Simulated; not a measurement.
# Al: thermal expansion from first principles

Aluminum (Al, space group Fm3̄m, No. 225), with a = 3.982 Å. Computed with LDA phonons from the program in the quasi-harmonic approximation.

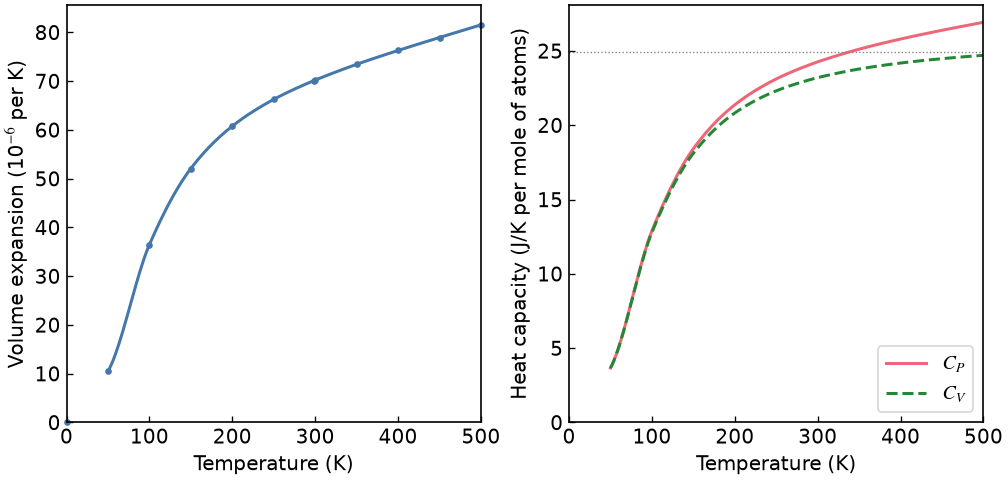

At 300 K the volume grows by 70.2 × 10⁻⁶ per kelvin, which is 23.4 × 10⁻⁶ for a length. At 500 K the heat capacity at constant pressure exceeds that at constant volume by 2.2 J/K per mole of atoms. These are quasi-harmonic values: phonons at several volumes, no other anharmonic effects.

Run time: 8.2 min on 4 threads of Arm Neoverse V1, shared host (DFPT phonons and thermal expansion, LDA, Al, 1 atom, k-mesh 20×20×20, cutoff 487.2 eV, q-mesh 4×4×4).
